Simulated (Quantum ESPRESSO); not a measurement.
# Pb (Lead): phonons and their coupling to the electrons, part 2 of 3

Aim: phonons of metallic Pb (Lead) and how strongly they couple to the electrons.

Quantum ESPRESSO 7.5; DFT PBEsol, scalar-relativistic, plane waves, PseudoDojo norm-conserving pseudopotentials.

So far. Step 2 (A first look): No gap opens on this mesh, so smearing is kept; the start stands at 0.48 GPa. Step 4 (Ground state): The cell stands at -0.008 GPa, close enough for phonons. The relaxed cell has a = 4.944 Å (conventional setting).

## 7. Phonons on a q mesh

Linear response treats each wavevector in the unit cell, with no supercell; the 4×4×4 mesh fixes the range of the force constants to be had. The change of the potential is kept for the electron-phonon matrix elements.

ph.in

```
phonons
&INPUTPH
  prefix          = 'x'
  outdir          = './tmp'
  fildyn          = 'x.dyn'
  tr2_ph          = 1.0d-18
  alpha_mix(1)    = 0.4
  nmix_ph         = 8
  ldisp           = .true.
  nq1             = 4
  nq2             = 4
  nq3             = 4
  electron_phonon = 'interpolated'
  fildvscf        = 'dvscf'
  el_ph_sigma     = 0.005
  el_ph_nsigma    = 10
/
```

On the command line:

```
OMP_NUM_THREADS=1 mpirun -n 4 ph.x -nk 4 -in ph.in > ph.out
```

Numbers of over 12 decimals in the logs are rounded to 6 here.

Output:

```text
[banners, grids, parts of the stress and lines that vanish by symmetry left out]
[banner, memory and clock lines left out]
Program PHONON v.7.5

     ./tmp/x.save/

     IMPORTANT: XC functional enforced from input :
     Exchange-correlation= PBESOL
                           (   1   4  10   8   0   0   0)
     Any further DFT definition will be discarded
     Please, verify this is what you really want

     G-vector sticks info

     Reading collected, re-writing distributed wavefunctions in ./tmp/

     Dynamical matrices for ( 4, 4, 4)  uniform grid of q-points
     (   8 q-points):
       N         xq(1)         xq(2)         xq(3)
       1   0.000000000   0.000000000   0.000000000
       2   0.176776695   0.176776695  -0.176776695
[...]
Number and degeneracy of irreps per q-point
       N         xq(1)         xq(2)         xq(3)   N irreps
       1   0.000000000   0.000000000   0.000000000       1
        3
       2   0.176776695   0.176776695  -0.176776695       2
        1   2
[...]
1   2
[...]
1   2
[...]
No degeneracy
[...]
No degeneracy
       7  -0.707106781   0.000000000   0.000000000       2
        1   2
       8  -0.707106781   0.353553391   0.000000000       2
        1   2

     Saving dvscf to file. Distribute only q points, not irreducible representations.

     Calculation of q =    0.0000000   0.0000000   0.0000000

     phonons

     bravais-lattice index     =            0
     lattice parameter (alat)  =       6.6063  a.u.
     unit-cell volume          =     203.8772 (a.u.)^3
     number of atoms/cell      =            1
     number of atomic types    =            1
     kinetic-energy cut-off    =      62.0000  Ry
     charge density cut-off    =     248.0000  Ry
     convergence threshold     =      1.0E-18
     beta                      =       0.4000
     number of iterations used =            8
     Exchange-correlation= PBESOL
                           (   1   4  10   8   0   0   0)

     celldm(1)=    6.60634  celldm(2)=    0.00000  celldm(3)=    0.00000
     celldm(4)=    0.00000  celldm(5)=    0.00000  celldm(6)=    0.00000

     crystal axes: (cart. coord. in units of alat)
               a(1) = (  0.0000  0.7071  0.7071 )
               a(2) = (  0.7071  0.0000  0.7071 )
               a(3) = (  0.7071  0.7071  0.0000 )

     reciprocal axes: (cart. coord. in units 2 pi/alat)
               b(1) = ( -0.7071  0.7071  0.7071 )
               b(2) = (  0.7071 -0.7071  0.7071 )
               b(3) = (  0.7071  0.7071 -0.7071 )

     Atoms inside the unit cell:

     Cartesian axes

     site n.  atom      mass           positions (alat units)
        1  Pb    207.2000   tau(    1) = (    0.00000    0.00000    0.00000  )

     Computing dynamical matrix for
                    q = (   0.0000000   0.0000000   0.0000000 )

     49 Sym.Ops. (with q -> -q+G )

     G cutoff =  274.1665  (  13539 G-vectors)     FFT grid: ( 36, 36, 36)

     number of k points=    72  Marzari-Vanderbilt smearing, width (Ry)=  0.0200

     PseudoPot. # 1 for Pb read from file:
     ./pseudo/Pb.upf
     Pseudo is Norm-conserving + core correction, Zval = 14.0

     Mode symmetry, O_h (m-3m)  point group:

     Atomic displacements:
     There are    1 irreducible representations

     Representation     1      3 modes -  To be done

     Alpha used in Ewald sum =   2.5000

     Representation #   1 modes #   1   2   3

     Self-consistent Calculation
      iter #   1   av.it.:   8.7
      thresh= 1.000E-02 alpha_mix =  0.400 |ddv_scf|^2 =  3.373E-06
      iter #   2   av.it.:  13.1
      thresh= 1.837E-04 alpha_mix =  0.400 |ddv_scf|^2 =  5.610E-08
[...]
End of self-consistent calculation

     Convergence has been achieved

     Number of q in the star =    1
     List of q in the star:
[...]
Diagonalizing the dynamical matrix

     q = (    0.000000000   0.000000000   0.000000000 )

 **************************************************************************
     freq (    1) =      -0.127081 [THz] =      -4.238971 [cm-1]
     freq (    2) =      -0.127081 [THz] =      -4.238971 [cm-1]
     freq (    3) =      -0.127081 [THz] =      -4.238971 [cm-1]
 **************************************************************************

     Mode symmetry, O_h (m-3m)  point group:

     freq (   1-   3) =         -4.2  [cm-1]   --> T_1u G_15  G_4- I
     Electron-phonon interaction  ...

     [... narrower broadenings left out ...]
     Gaussian Broadening:   0.020 Ry, ngauss=   0
     DOS =  3.569455 states/spin/Ry/Unit Cell at Ef= 11.318897 eV
     lambda(    1)=  0.0000   gamma=    0.00 GHz
     lambda(    2)=  0.0000   gamma=    0.00 GHz
     lambda(    3)=  0.0000   gamma=    0.00 GHz
     [... wider broadenings left out ...]

     Number of q in the star =    1
     List of q in the star:
[...]
Calculation of q =    0.1767767   0.1767767  -0.1767767
     [... set-up and bands at k+q left out ...]

     Mode symmetry, C_3v (3m)   point group:

     Atomic displacements:
     There are    2 irreducible representations

     Representation     1      1 modes -  To be done

[...]
Message from routine init_vloc:
     Interpolation table for Vloc re-allocated

     Alpha used in Ewald sum =   2.5000

     Representation #   1 mode #   1

     Self-consistent Calculation

[...]
[... iterations left out ...]
[...]
End of self-consistent calculation

     Convergence has been achieved

     Representation #   2 modes #   2   3

[...]
[... iterations left out ...]
[...]
Convergence has been achieved

[...]
Diagonalizing the dynamical matrix

     q = (    0.176776695   0.176776695  -0.176776695 )

[...]
freq (    1) =       0.714238 [THz] =      23.824418 [cm-1]
     freq (    2) =       0.714238 [THz] =      23.824418 [cm-1]
     freq (    3) =       1.582544 [THz] =      52.787998 [cm-1]
[...]
Mode symmetry, C_3v (3m)   point group:

     freq (   1-   2) =         23.8  [cm-1]   --> E    L_3
     freq (   3-   3) =         52.8  [cm-1]   --> A_1  L_1
     Electron-phonon interaction  ...

     [... narrower broadenings left out ...]
     Gaussian Broadening:   0.020 Ry, ngauss=   0
     DOS =  3.569455 states/spin/Ry/Unit Cell at Ef= 11.318897 eV
     lambda(    1)=  0.6692   gamma=    1.16 GHz
     lambda(    2)=  0.6755   gamma=    1.17 GHz
     lambda(    3)=  0.5318   gamma=    4.54 GHz
     [... wider broadenings left out ...]

[...]
[... set-up and bands at k+q left out ...]

     Mode symmetry, D_3d (-3m)  point group:

[...]
Representation #   1 mode #   1

[...]
Convergence has been achieved

     Representation #   2 modes #   2   3

[...]
Convergence has been achieved

[...]
q = (   -0.353553391  -0.353553391   0.353553391 )

[...]
freq (    1) =       1.036186 [THz] =      34.563450 [cm-1]
     freq (    2) =       1.036186 [THz] =      34.563450 [cm-1]
     freq (    3) =       2.096076 [THz] =      69.917585 [cm-1]
[...]
Mode symmetry, D_3d (-3m)  point group:

     freq (   1-   2) =         34.6  [cm-1]   --> E_u  L_3'
     freq (   3-   3) =         69.9  [cm-1]   --> A_2u L_2'
[...]
lambda(    1)=  0.2755   gamma=    1.01 GHz
     lambda(    2)=  0.2724   gamma=    1.00 GHz
     lambda(    3)=  0.2995   gamma=    4.49 GHz
[...]
Mode symmetry, C_4v (4mm)  point group:

[...]
Convergence has been achieved

     Representation #   2 modes #   2   3

[...]
Convergence has been achieved

[...]
q = (    0.353553391   0.000000000   0.000000000 )

[...]
freq (    1) =       1.053009 [THz] =      35.124592 [cm-1]
     freq (    2) =       1.053009 [THz] =      35.124592 [cm-1]
     freq (    3) =       1.682303 [THz] =      56.115587 [cm-1]
[...]
Mode symmetry, C_4v (4mm)  point group:

     freq (   1-   2) =         35.1  [cm-1]   --> E    G_5 D_5
     freq (   3-   3) =         56.1  [cm-1]   --> A_1  G_1 D_1
[...]
lambda(    1)=  0.4320   gamma=    1.63 GHz
     lambda(    2)=  0.4378   gamma=    1.65 GHz
     lambda(    3)=  0.4595   gamma=    4.43 GHz
[...]
Mode symmetry, C_s (m)     point group:

[...]
Convergence has been achieved

[...]
Convergence has been achieved

[...]
Convergence has been achieved

[...]
q = (   -0.176776695  -0.530330086   0.530330086 )

[...]
freq (    1) =       1.215961 [THz] =      40.560109 [cm-1]
     freq (    2) =       1.544879 [THz] =      51.531616 [cm-1]
     freq (    3) =       1.935373 [THz] =      64.557094 [cm-1]
[...]
Mode symmetry, C_s (m)     point group:

     freq (   1-   1) =         40.6  [cm-1]   --> A''
     freq (   2-   2) =         51.5  [cm-1]   --> A'
     freq (   3-   3) =         64.6  [cm-1]   --> A'
[...]
lambda(    1)=  0.3393   gamma=    1.71 GHz
     lambda(    2)=  0.1840   gamma=    1.50 GHz
     lambda(    3)=  0.3669   gamma=    4.68 GHz
[...]
Mode symmetry, C_2v (mm2)  point group:

[...]
Convergence has been achieved

[...]
Convergence has been achieved

[...]
Convergence has been achieved

[...]
q = (    0.000000000  -0.353553391   0.353553391 )

[...]
freq (    1) =       1.029619 [THz] =      34.344393 [cm-1]
     freq (    2) =       1.555557 [THz] =      51.887801 [cm-1]
     freq (    3) =       1.823064 [THz] =      60.810871 [cm-1]
[...]
Mode symmetry, C_2v (mm2)  point group:

     freq (   1-   1) =         34.3  [cm-1]   --> B_1  D_3  S_3
     freq (   2-   2) =         51.9  [cm-1]   --> B_2  D_4  S_4
     freq (   3-   3) =         60.8  [cm-1]   --> A_1  D_1  S_1
[...]
lambda(    1)=  0.3925   gamma=    1.42 GHz
     lambda(    2)=  0.1947   gamma=    1.61 GHz
     lambda(    3)=  0.7803   gamma=    8.84 GHz
[...]
Calculation of q =   -0.7071068   0.0000000   0.0000000
     [... set-up and bands at k+q left out ...]

     Mode symmetry, D_4h(4/mmm) point group:

     Atomic displacements:
     There are    2 irreducible representations

[...]
Alpha used in Ewald sum =   2.5000

     Representation #   1 mode #   1

[...]
Convergence has been achieved

     Representation #   2 modes #   2   3

[...]
Convergence has been achieved

[...]
Diagonalizing the dynamical matrix

     q = (   -0.707106781   0.000000000   0.000000000 )

[...]
freq (    1) =       1.083720 [THz] =      36.149019 [cm-1]
     freq (    2) =       1.083720 [THz] =      36.149019 [cm-1]
     freq (    3) =       1.943829 [THz] =      64.839163 [cm-1]
[...]
Mode symmetry, D_4h(4/mmm) point group:

     freq (   1-   2) =         36.1  [cm-1]   --> E_u  X_5' M_5'
     freq (   3-   3) =         64.8  [cm-1]   --> A_2u X_4' M_4'
     Electron-phonon interaction  ...

     [... narrower broadenings left out ...]
     Gaussian Broadening:   0.020 Ry, ngauss=   0
     DOS =  3.569455 states/spin/Ry/Unit Cell at Ef= 11.318897 eV
     lambda(    1)=  0.7423   gamma=    2.97 GHz
     lambda(    2)=  0.6389   gamma=    2.56 GHz
     lambda(    3)=  0.5847   gamma=    7.53 GHz
     [... wider broadenings left out ...]

[...]
Calculation of q =   -0.7071068   0.3535534   0.0000000
     [... set-up and bands at k+q left out ...]

     Mode symmetry, D_2d (-42m) point group:

     Atomic displacements:
     There are    2 irreducible representations

     Representation     1      1 modes -  To be done

     Representation     2      2 modes -  To be done

     Alpha used in Ewald sum =   2.5000

     Representation #   1 mode #   1

     Self-consistent Calculation

[...]
[... iterations left out ...]
[...]
End of self-consistent calculation

     Convergence has been achieved

     Representation #   2 modes #   2   3

     Self-consistent Calculation

      iter #   1   av.it.:   9.3
      thresh= 1.000E-02 alpha_mix =  0.400 |ddv_scf|^2 =  4.325E-05

      [... iterations left out ...]
      iter #  10   av.it.:  13.6
      thresh= 7.087E-10 alpha_mix =  0.400 |ddv_scf|^2 =  3.615E-19

     End of self-consistent calculation

     Convergence has been achieved

     Number of q in the star =    6
     List of q in the star:
[...]
Diagonalizing the dynamical matrix

     q = (   -0.707106781   0.353553391   0.000000000 )

 **************************************************************************
     freq (    1) =       1.466323 [THz] =      48.911268 [cm-1]
     freq (    2) =       1.604513 [THz] =      53.520800 [cm-1]
     freq (    3) =       1.604513 [THz] =      53.520800 [cm-1]
 **************************************************************************

     Mode symmetry, D_2d (-42m) point group:

     freq (   1-   1) =         48.9  [cm-1]   --> B_2  X_3  W_2
     freq (   2-   3) =         53.5  [cm-1]   --> E    X_5  W_3
     Electron-phonon interaction  ...

     [... narrower broadenings left out ...]
     Gaussian Broadening:   0.020 Ry, ngauss=   0
     DOS =  3.569455 states/spin/Ry/Unit Cell at Ef= 11.318897 eV
     lambda(    1)=  0.3573   gamma=    2.62 GHz
     lambda(    2)=  0.6990   gamma=    6.13 GHz
     lambda(    3)=  0.7052   gamma=    6.19 GHz
     [... wider broadenings left out ...]

     Number of q in the star =    6
     List of q in the star:
[...]
5   0.353553391   0.000000000  -0.707106781
          6  -0.353553391   0.000000000   0.707106781


[key lines of the parts left out:]
the Fermi energy is    11.3476 ev
```

It took 39 min on 4 MPI ranks of Intel Xeon at 2.70GHz, shared host.

Read from the output:

| Quantity | Value |
| --- | --- |
| largest acoustic frequency at the zone centre before the sum rule | -4.24 cm⁻¹ |
| lowest mode on the q mesh (acoustic ones at the zone centre apart) | 23.82 cm⁻¹ |

Frequencies (cm⁻¹) at each irreducible wavevector; negative means imaginary. Frequencies by wavevector:

```csv
q (fractions),star,mode 1,mode 2,mode 3
0 0 0,1,-4.24,-4.24,-4.24
0 0 0.25,8,23.82,23.82,52.79
0 0 -0.5,4,34.56,34.56,69.92
0 0.25 0.25,6,35.12,35.12,56.12
0 0.25 -0.5,24,40.56,51.53,64.56
0 0.25 -0.25,12,34.34,51.89,60.81
0 -0.5 -0.5,3,36.15,36.15,64.84
0.25 -0.5 -0.25,6,48.91,53.52,53.52
```

Couplings of single modes at a Gaussian broadening of 0.02 Ry, as ph.x prints them; it sets λ to zero for modes under 20 cm⁻¹. Mode couplings:

```csv
q (fractions),mode,frequency (cm⁻¹),λ,linewidth γ (GHz)
0 0 0.25,1,23.82,0.6692,1.16
0 0 0.25,2,23.82,0.6755,1.17
0 0 0.25,3,52.79,0.5318,4.54
0 0 -0.5,1,34.56,0.2755,1.01
0 0 -0.5,2,34.56,0.2724,1
0 0 -0.5,3,69.92,0.2995,4.49
0 0.25 0.25,1,35.12,0.432,1.63
0 0.25 0.25,2,35.12,0.4378,1.65
0 0.25 0.25,3,56.12,0.4595,4.43
0 0.25 -0.5,1,40.56,0.3393,1.71
0 0.25 -0.5,2,51.53,0.184,1.5
0 0.25 -0.5,3,64.56,0.3669,4.68
0 0.25 -0.25,1,34.34,0.3925,1.42
0 0.25 -0.25,2,51.89,0.1947,1.61
0 0.25 -0.25,3,60.81,0.7803,8.84
0 -0.5 -0.5,1,36.15,0.7423,2.97
0 -0.5 -0.5,2,36.15,0.6389,2.56
0 -0.5 -0.5,3,64.84,0.5847,7.53
0.25 -0.5 -0.25,1,48.91,0.3573,2.62
0.25 -0.5 -0.25,2,53.52,0.699,6.13
0.25 -0.5 -0.25,3,53.52,0.7052,6.19
```

The acoustic modes at Γ come out as far as 4.2 cm⁻¹ from zero, where they should vanish, a small numerical error.

## 8. Fourier transform to real space

The dynamical matrices of the mesh are Fourier-transformed to force constants in real space.

q2r.in

```
&INPUT
  fildyn = 'x.dyn'
  zasr   = 'crystal'
  flfrc  = 'x.fc'
  la2F   = .true.
/
```

On the command line:

```
q2r.x < q2r.in > q2r.out
```

Output:

```text
[banners, grids, parts of the stress and lines that vanish by symmetry left out]
[banner, memory and clock lines left out]
Program Q2R v.7.5

  reading grid info from file x.dyn0

  reading force constants from file x.dyn1
  Dielectric Tensor not found
  nqs=            1
 q=   0.00000000  0.00000000  0.00000000
  reading force constants from file x.dyn2
  nqs=            8
 q=   0.17677670  0.17677670 -0.17677670
[...]
reading force constants from file x.dyn7
  nqs=            3
[...]
reading force constants from file x.dyn8
  nqs=            6
[...]
q=   0.35355339 -0.00000000 -0.70710678
 q=  -0.35355339 -0.00000000  0.70710678

      q-space grid ok, #points =   64

      fft-check success (sum of imaginary terms < 10^-12)

   Preparing gamma for a2F

 Broadening =      0.005
      q-space grid ok, #points =   64

      fft-check success (sum of imaginary terms < 10^-12)

 Broadening =      0.010
[...]
Broadening =      0.045
      q-space grid ok, #points =   64

      fft-check success (sum of imaginary terms < 10^-12)

 Broadening =      0.050
      q-space grid ok, #points =   64

      fft-check success (sum of imaginary terms < 10^-12)
```

Wall time 0.81 s (1 thread).

## 9. Interpolated phonon bands

From the force constants any wavevector is cheap; points of the mesh come back as solved, but for the sum rule and, in polar crystals, the LO-TO term at Γ; the rest is interpolation.

matdyn.in

```
&INPUT
  asr              = 'crystal'
  flfrc            = 'x.fc'
  flfrq            = 'x.freq'
  flvec            = 'x.modes'
  q_in_band_form   = .true.
  q_in_cryst_coord = .true.
/
8
  0.0000000   0.0000000   0.0000000  12  ! GAMMA
  0.5000000   0.0000000   0.5000000  12  ! X
  0.6250000   0.2500000   0.6250000   1  ! U
  0.3750000   0.3750000   0.7500000  12  ! K
  0.0000000   0.0000000   0.0000000  12  ! GAMMA
  0.5000000   0.5000000   0.5000000  12  ! L
  0.5000000   0.2500000   0.7500000  12  ! W
  0.5000000   0.0000000   0.5000000   1  ! X
```

On the command line:

```
matdyn.x -in matdyn.in > matdyn.out
```

Output:

```text
[banner, memory and clock lines left out]
Program MATDYN v.7.5

 mass for atomic type   1 not given; uses mass from file x.fc
 Norm of the difference between old and new effective charges:    0.000000

 Norm of the difference between old and new force-constants:   6.10093e-05

     Message from routine matdyn:
     Z* not found in file x.fc, TO-LO splitting at q=0 will be absent!
     Message from routine matdyn:
     Z* not found in file x.fc, TO-LO splitting at q=0 will be absent!

Note: The following floating-point exceptions are signalling: IEEE_UNDERFLOW_FLAG
```

Run time: 0.73 s. Hardware: 1 thread.

Numbers from this step:

```yaml
lowest_frequency_on_the_path: 0 cm⁻¹
mean_frequency: 47.1 cm⁻¹
debye_temperature_second_moment: 91 K
logarithmic_mean_frequency: 45.1 cm⁻¹
```

Matdyn.x, sum rule crystal. Phonon branches along the path, in cm⁻¹:

```csv
point,branch 1,branch 2,branch 3
Γ,0,0,0
X,36,36,65
U,39,53,63
jump to K,39,53,63
Γ,0,0,0
L,35,35,70
W,49,54,54
X,36,36,65
```

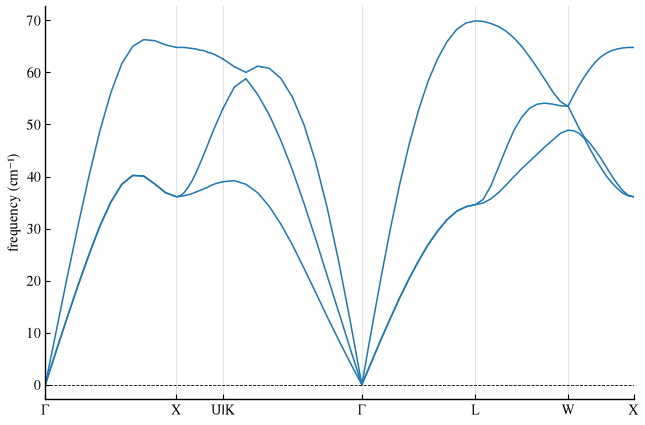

Phonon branches along the path.

Lowest modes at the softest wavevector of the mesh; phase exp(i q.(R + tau)). Modes at q = (0.000, 0.250, 0.000):

```csv
mode,frequency (cm⁻¹)
1,23.8
2,23.8
3,52.8
```

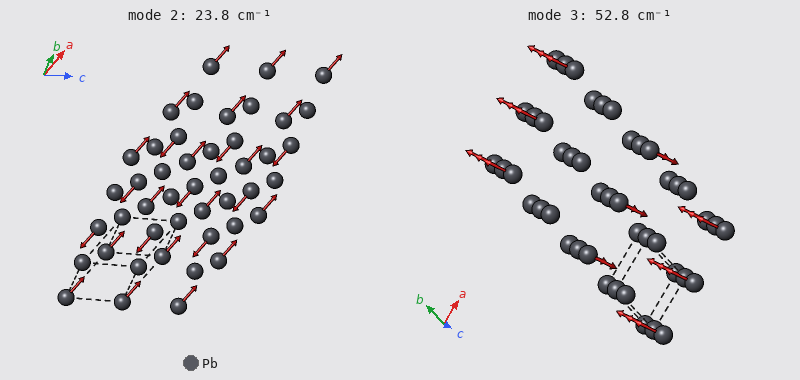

Displacement patterns of modes 2 and 3 at q = (0.000, 0.250, 0.000); arrows are exaggerated. 2×4×2 cells are drawn. The axes are those of the cell as run, not the conventional ones. Some periodic images of atoms are drawn too.

Force constants by pair (phonopy on the run's constants); pairs near half the supercell's span include their periodic images. Pair force constants, by row:

```csv
atom,neighbour,distance (Å),third of the trace (eV/Å²),along the pair's line (eV/Å²)
Pb1,itself,0,1.815,–
Pb1,Pb,3.496,-0.1191,-0.4364
Pb1,Pb,4.944,-0.0455,-0.0752
Pb1,Pb,6.055,-0.0072,-0.009
Pb1,Pb,6.992,-0.0325,-0.1152
```

Harmonic mean-square displacement, third of the trace. Mean-square displacements:

```csv
T (K),Pb1 U_eq (Å²)
0,0.00192
100,0.00776
300,0.02277
600,0.04545
```

Mode patterns, pair constants, displacements and means over the zone were worked out by phonopy from the force constants of q2r.x.

All branches are real along the path.

(Part 2 of 3 ends here.)

[Host names and launcher messages were left out of these logs when they were recorded.]

[Logs are printed without paths, hosts, clocks, repeated set-up lines and the standing remarks that a program may print on its own settings, such as how far it seeks lower states.]

[Hosts, paths, dates, database ids (printed as entryN), source tags and the programs' standing remarks are cut or masked in the printed files.]
